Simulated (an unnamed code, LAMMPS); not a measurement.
**amorphous Hg33S25Se8 (66 atoms): close-ups with forces and charges**

Density of this cell: 7.67 g/cm³. The cell holds 66 atoms: 33 Hg, 25 S and 8 Se. Cell: a = 12.034 Å, b = 12.034 Å, c = 12.034 Å, α = 90.0°, β = 90.0°, γ = 90.0°. 66 atoms (33 Hg, 25 S, 8 Se) placed at random at 7.67 g/cm³, melted at 2500 K for 10 ps at fixed volume with the Stillinger-Weber II-VI potential (Zhou et al., Phys. Rev. B 88, 085309 (2013)). Quenched from 2500 K to 500 K at 100 K/ps and fixed volume, held 5 ps, then minimised at fixed cell.

Computed with the unnamed code: Kohn-Sham DFT, LDA, PAW (set soft_2), plane waves; cutoff 420 eV, Γ point, fermi-dirac smearing of 0.05 eV. Geometry: the geometry as built.

The whole cell was solved; only parts of it are printed.

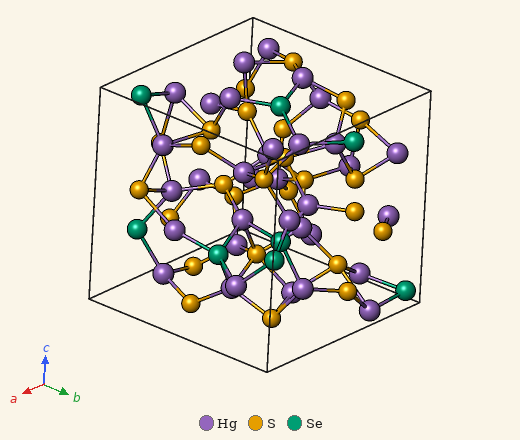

The whole cell (mercury purple, sulfur orange, selenium teal). Some periodic images of atoms are drawn too.

A closer look about S38, which bears the longest force: 39 atoms, nearest first, numbered in the order of the input, with positions taken from that point.

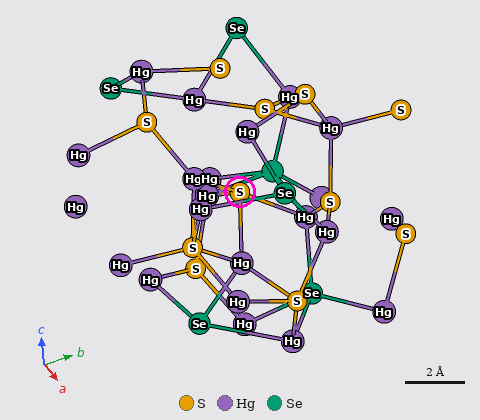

The atoms of the table, within 6.4 Å (arrows a, b, c point along x, y, z); some may hide others; the central atom is ringed.

```csv
atom,x,y,z,distance (Å),bonds,Fx,Fy,Fz (eV/Å)
S38,0.00,0.00,0.00,0.00,4,0.87,-0.55,0.07
Hg33,-2.22,-0.33,-1.36,2.62,3,0.24,-0.20,0.24
Hg12,0.76,-1.92,1.67,2.66,3,-0.24,0.34,0.24
Hg5,2.29,-1.04,-1.20,2.79,4,-0.71,0.39,0.22
Hg18,0.05,2.32,-1.79,2.93,4,-0.10,0.12,0.61
S48,-1.40,1.72,2.02,3.00,3,-0.38,0.69,-0.46
S36,2.09,2.46,0.01,3.22,3,-0.08,0.09,-0.38
Hg9,0.79,3.22,2.04,3.89,4,-0.34,-0.23,-0.08
Se63,-2.75,2.33,-1.58,3.93,5,0.32,0.30,-0.24
Hg23,-3.78,0.10,1.54,4.08,3,0.33,0.09,-0.08
S34,-1.50,-1.26,-3.64,4.13,3,-0.42,-0.26,0.20
S42,2.92,-3.03,0.51,4.24,5,-0.34,-0.17,0.13
Hg31,-0.45,-3.35,-2.74,4.35,3,0.07,-0.22,-0.09
Hg11,2.19,-0.39,3.97,4.55,3,0.00,0.12,0.19
Se65,1.39,1.78,-3.97,4.57,5,0.52,-0.17,0.19
Hg14,4.37,1.35,0.53,4.61,4,-0.28,0.13,0.06
S35,-0.97,0.04,4.55,4.65,3,0.44,0.34,0.50
S55,-0.55,-2.97,3.60,4.70,4,0.21,-0.32,-0.73
Se62,2.05,-2.68,-3.29,4.71,3,-0.05,-0.37,0.44
Hg4,-3.28,3.40,0.81,4.80,4,0.52,-0.43,0.50
S51,1.45,2.12,4.21,4.93,3,0.39,0.17,0.50
S43,4.92,-0.16,-1.49,5.15,5,-0.20,-0.35,0.38
Hg21,0.30,-0.35,-5.18,5.20,4,-0.70,-0.02,-0.67
Se64,4.56,-0.14,2.75,5.32,4,-0.61,-0.68,-0.10
Hg1,-3.01,-2.04,3.90,5.34,4,-0.12,0.07,0.38
Hg28,3.69,0.03,-3.97,5.43,4,0.35,0.18,-0.22
Hg16,1.81,-5.27,-0.12,5.58,3,0.24,-0.32,0.11
S53,2.84,4.82,-1.67,5.84,5,-0.17,0.92,0.05
Hg29,4.13,-3.09,2.84,5.89,4,0.29,-0.32,0.38
Hg10,-3.45,-4.69,-1.06,5.92,3,-0.31,-0.64,0.00
Se66,-4.34,2.08,3.49,5.95,3,0.10,-0.03,0.03
Hg19,-5.13,0.95,-2.86,5.95,4,0.12,0.01,-0.07
Hg26,5.41,-2.51,-0.42,5.98,4,0.34,-0.20,-0.15
Hg25,-1.22,-5.30,2.62,6.03,4,-0.07,0.00,0.28
Hg8,0.28,5.35,-2.77,6.04,3,0.29,-0.19,-0.02
Se61,-5.21,-2.36,1.99,6.05,5,0.12,-0.81,0.13
S47,1.01,5.74,2.05,6.18,3,-0.18,-0.14,-0.39
Hg13,-3.09,4.16,-3.52,6.26,4,0.37,-0.31,-0.42
Hg20,3.52,3.53,-4.06,6.43,5,-0.04,0.54,-0.42
```

The column of bonds counts only the pairs Hg-S within 3.12 Å, Hg-Se within 3.12 Å; other neighbours, such as metal atoms beside each other in a compound, aren't counted, and periodic images can show an atom twice.

The surroundings of Se60, one of the 8 Se atoms, nearest first, numbered as they follow in the input and with coordinates relative to it.

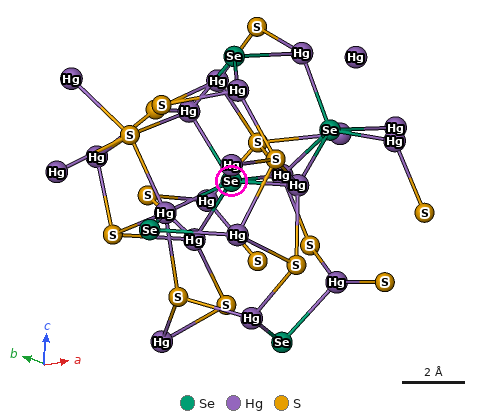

The atoms of the table, within 6.4 Å (arrows a, b, c point along x, y, z); some may hide others; the central atom is ringed.

```csv
atom,x,y,z,distance (Å),bonds,Fx,Fy,Fz (eV/Å)
Se60,0.00,0.00,0.00,0.00,5,-0.43,0.31,-0.53
Hg2,-0.83,1.42,2.10,2.67,4,0.03,0.20,0.49
Hg19,0.64,-2.61,0.43,2.72,4,0.12,0.01,-0.07
Hg13,2.68,0.61,-0.23,2.76,4,0.37,-0.31,-0.42
Hg27,-0.09,1.53,-2.34,2.80,4,-0.16,0.40,-0.38
Hg20,-2.75,-0.03,-0.77,2.86,5,-0.04,0.54,-0.42
Se63,3.02,-1.22,1.71,3.68,5,0.32,0.30,-0.24
S53,-3.42,1.26,1.62,3.99,5,-0.17,0.92,0.05
S50,-0.16,3.89,1.49,4.17,4,-0.16,0.07,0.65
S56,-0.11,-3.71,-1.92,4.18,4,-0.51,-0.30,0.20
S58,-2.25,-0.40,-3.58,4.25,3,-0.25,-0.43,-0.31
S54,3.44,-0.16,-2.51,4.26,3,-0.07,-0.27,0.53
S39,-2.86,2.41,-2.09,4.28,3,0.01,-0.39,0.90
Se59,-0.35,-0.08,4.28,4.29,4,-0.24,0.49,-0.21
S40,-0.07,4.07,-1.47,4.33,3,0.06,-0.19,-0.73
S43,-1.34,-3.71,1.79,4.34,5,-0.20,-0.35,0.38
Hg28,-2.57,-3.52,-0.69,4.42,4,0.35,0.18,-0.22
Hg17,-2.72,3.67,0.22,4.57,4,-0.09,-0.58,-0.30
Hg22,-0.70,-2.35,-3.99,4.69,4,-0.17,0.47,0.13
S46,3.61,3.04,0.18,4.73,5,0.10,0.44,0.33
Hg14,-1.90,-2.21,3.81,4.80,4,-0.28,0.13,0.06
Hg4,2.49,-0.15,4.10,4.80,4,0.52,-0.43,0.50
Hg3,2.67,-2.54,-3.09,4.81,4,0.42,0.02,-0.32
S45,1.16,1.15,-4.59,4.88,3,-0.32,0.51,0.56
Hg10,2.32,3.79,2.23,4.97,3,-0.31,-0.64,0.00
Hg7,2.48,4.04,-1.91,5.11,4,-0.23,0.05,-0.57
Se65,-4.87,-1.78,-0.68,5.23,5,0.52,-0.17,0.19
S36,-4.18,-1.10,3.30,5.44,3,-0.08,0.09,-0.38
Hg33,3.55,-3.89,1.93,5.61,3,0.24,-0.20,0.24
Se66,1.43,-1.47,-5.25,5.64,3,0.10,-0.03,0.03
S44,2.67,2.41,4.35,5.64,4,0.30,0.28,-0.31
Hg6,-1.51,1.12,-5.55,5.86,4,0.21,0.21,0.20
S41,3.65,2.65,-3.75,5.86,2,-0.05,-0.02,0.44
Hg18,5.82,-1.24,1.49,6.13,4,-0.10,0.12,0.61
Hg23,1.99,-3.46,4.83,6.26,3,0.33,0.09,-0.08
Hg8,-5.98,1.80,0.51,6.27,3,0.29,-0.19,-0.02
Hg16,-4.45,3.21,3.16,6.33,3,0.24,-0.32,0.11
Hg8,6.05,1.80,0.51,6.33,3,0.29,-0.19,-0.02
S37,2.26,-5.44,-2.33,6.34,3,0.26,0.35,-0.61
Hg5,-3.97,-4.60,2.09,6.42,4,-0.71,0.39,0.22
S34,4.27,-4.82,-0.35,6.45,3,-0.42,-0.26,0.20
```

The column of bonds counts only the pairs Hg-S within 3.12 Å, Hg-Se within 3.12 Å; other neighbours, such as metal atoms beside each other in a compound, aren't counted, and periodic images can show an atom twice.

The surroundings of Hg32, picked at random, nearest first, numbered as they follow in the input and with coordinates relative to it.

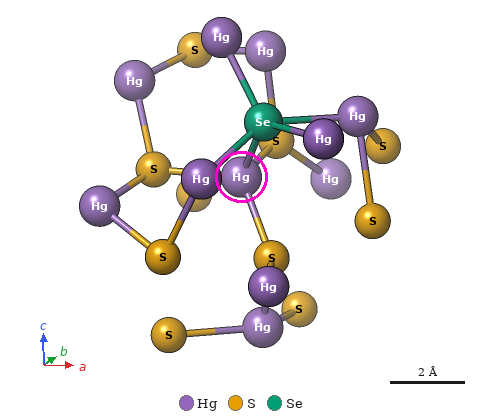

The atoms of the table, within 5.1 Å (arrows a, b, c point along x, y, z); some may hide others; the central atom is ringed.

```csv
atom,x,y,z,distance (Å),bonds,Fx,Fy,Fz (eV/Å)
Hg32,0.00,0.00,0.00,0.00,4,-0.42,0.28,-0.47
S54,-2.55,0.13,0.06,2.56,3,-0.07,-0.27,0.53
S51,1.21,-1.15,-1.97,2.58,3,0.39,0.17,0.50
S52,0.16,2.55,0.50,2.60,3,0.23,0.48,-0.72
Se65,1.16,-1.49,1.88,2.67,5,0.52,-0.17,0.19
Hg21,0.07,-3.61,0.67,3.68,4,-0.70,-0.02,-0.67
Hg8,0.05,2.09,3.08,3.72,3,0.29,-0.19,-0.02
Hg20,3.28,0.26,1.79,3.75,5,-0.04,0.54,-0.42
S35,-1.21,-3.23,-1.63,3.81,3,0.44,0.34,0.50
S58,3.79,-0.11,-1.01,3.92,3,-0.25,-0.43,-0.31
S41,-2.35,2.94,-1.18,3.94,2,-0.05,-0.02,0.44
Hg3,-3.33,-2.25,-0.52,4.05,4,0.42,0.02,-0.32
Hg13,-3.32,0.90,2.34,4.16,4,0.37,-0.31,-0.42
Hg18,-0.18,-0.95,4.06,4.17,4,-0.10,0.12,0.61
Hg9,0.56,-0.05,-4.14,4.18,4,-0.34,-0.23,-0.08
S39,3.17,2.69,0.48,4.19,3,0.01,-0.39,0.90
Hg11,1.96,-3.66,-2.21,4.70,3,0.00,0.12,0.19
S48,-1.64,-1.55,-4.16,4.73,3,-0.38,0.69,-0.46
S47,0.77,2.48,-4.13,4.88,3,-0.18,-0.14,-0.39
S46,-2.39,3.33,2.74,4.93,5,0.10,0.44,0.33
Hg15,0.97,4.76,-0.96,4.95,4,0.16,-0.59,0.08
Hg28,3.46,-3.23,1.88,5.10,4,0.35,0.18,-0.22
```

The column of bonds counts only the pairs Hg-S within 3.12 Å, Hg-Se within 3.12 Å; other neighbours, such as metal atoms beside each other in a compound, aren't counted, and periodic images can show an atom twice.

Length of the force by element:

```csv
element,coordination,atoms,mean length of the force (eV/Å),spread,least,most
Hg,all,33,0.519,0.188,0.134,0.969
S,all,25,0.690,0.184,0.399,1.03
Se,all,8,0.607,0.232,0.11,0.921
```

The quench rate of 100 K/ps is many orders above laboratory rates, so the cell is likely richer in defects and strain than a real sample. The network of bonds at the start is that of the classical potential that made the cell, and needn't be the one that DFT or experiment would give. Only the Γ point is sampled, in a cell whose shortest periodic width is 12 Å, which is coarse for a cell with partly filled levels.

Run time: 27 s on 8 threads of Arm Neoverse V1, shared host (unnamed code, SCF and DOS, LDA, Hg33Se8S25, 66 atoms, k-mesh 1×1×1, cutoff 420 eV).

[Logs are printed without paths, hosts, clocks, repeated set-up lines and the standing remarks that a program may print on its own settings, such as how far it seeks lower states.]

[Hosts, paths, dates, database ids (printed as entryN), source tags and the programs' standing remarks are cut or masked in the printed files.]
